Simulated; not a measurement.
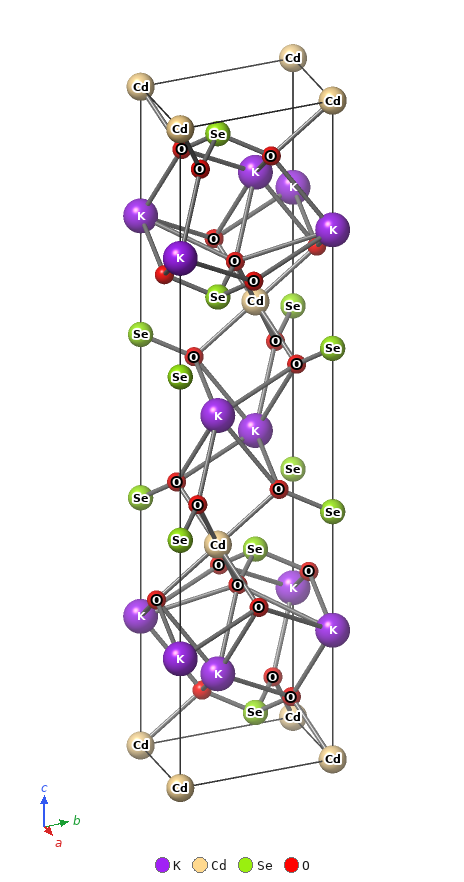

A ball-and-stick rendering, viewed slightly off an axis. Atoms at the boundary of the conventional unit cell (the box) are drawn once for each face, edge or corner they touch. Cell: a = 5.65 Å, b = 5.65 Å, c = 18.77 Å, α = 90.00°, β = 90.00°, γ = 120.00°.

Provenance: a measured structure from the Crystallography Open Database, scaled to 97.3 % of the listed volume; not relaxed. A calculation with the program used it as input.

### Summary of the structure:

The stoichiometry is K2CdSe2O6. The space group is R-3m (No. 166); the lattice is rhombohedral (trigonal R). The cell has 33 atoms, namely 6 K, 3 Cd, 6 Se, 18 O. The numbers of neighbours within bonding distance are K 9, Cd 6, Se 3 and O 5.

Run with DFT, PAW plane waves, r2SCAN and these settings: a 500 eV plane-wave basis, k-points about 0.24 Å⁻¹ apart, Fermi-Dirac smearing of 0.1 eV, no spin polarisation.

### How large a gap does the method give, if there is one?

An insulator at this level, with a gap of 4.63 eV on the k-mesh.

### How are the electrons shared out in a Bader analysis?

K +0.88 e; Cd +1.37 e; Se +2.03 e; O -1.20 e.

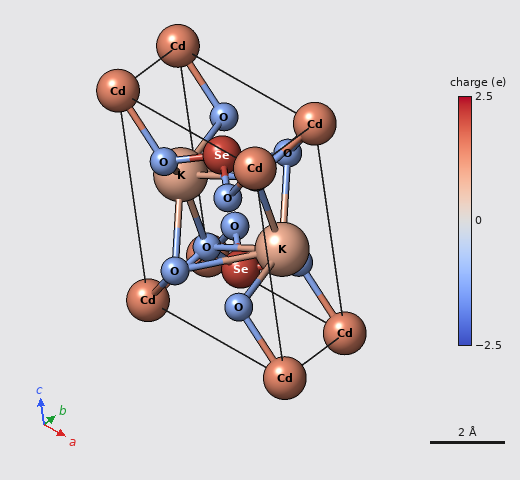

The atoms coloured by those charges. The run's cell of 11 atoms is drawn, so axes and origin can differ from the first picture.

### Is this the optimised geometry for these settings?

No. The largest force is 1.24 eV/Å, on Se. The pressure is 4.0 GPa, so the cell would expand.

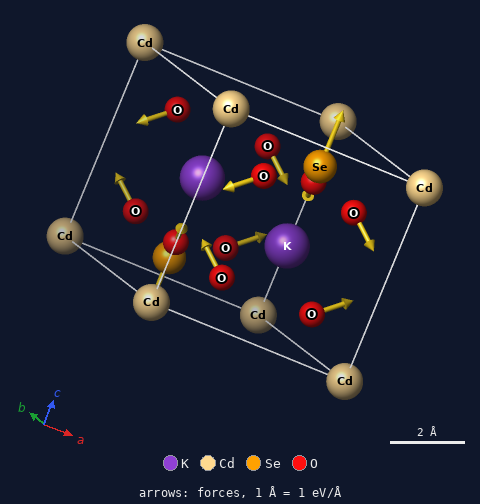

The forces as arrows. The run's cell of 11 atoms is drawn, so axes and origin can differ from the first picture.

The run behind this (11 atoms in its input) took 1.9 min on one thread of Intel Xeon Platinum 8488C (Sapphire Rapids), with a peak memory of 1.2 GiB. Launch command: `dft run input.yaml --threads 1 --pin off --max-ram 2560MiB --backend cpu --events-out ev --progress --plain --runs-dir out`. The host was shared with other jobs. The program was a development build.
